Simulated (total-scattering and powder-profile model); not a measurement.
# InMo₆Se₈: how vibrations blur the distances

InMo₆Se₈, trigonal, space group R3̄ (No. 148), with a = 9.688 Å and c = 12.162 Å (computed by DFT). G(r) was computed for X-rays from the same positions with three strengths of thermal motion, and cut at Q = 25 Å⁻¹.

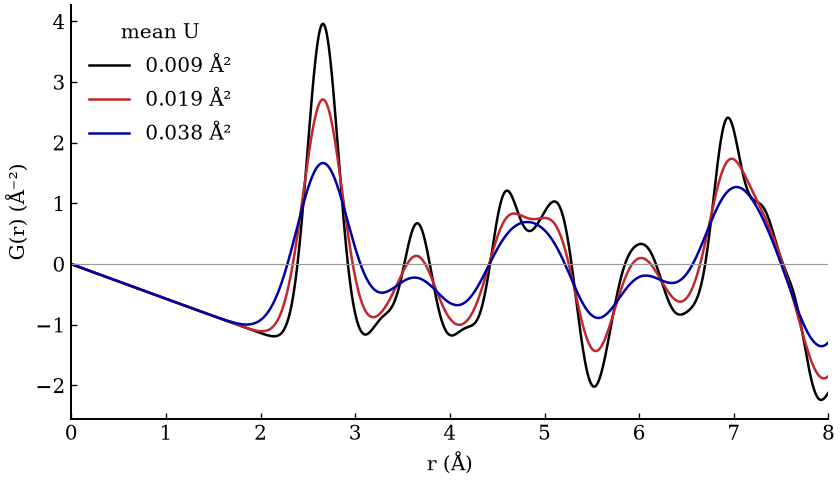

The highest peak shown, at 2.66 Å, sinks from 4.0 to 1.7 Å⁻² as the mean square displacement of the atoms (along one direction) goes from 0.009 to 0.038 Å². A pair's distance spreads by the displacements of both atoms, so its peak has the variance Uᵢ + Uⱼ; the number of pairs, and with it the area, stays. In this model the atoms move independently. Real neighbours move partly together, which keeps the first peaks sharper. Whether InMo₆Se₈ takes this structure at room conditions isn't tested here.
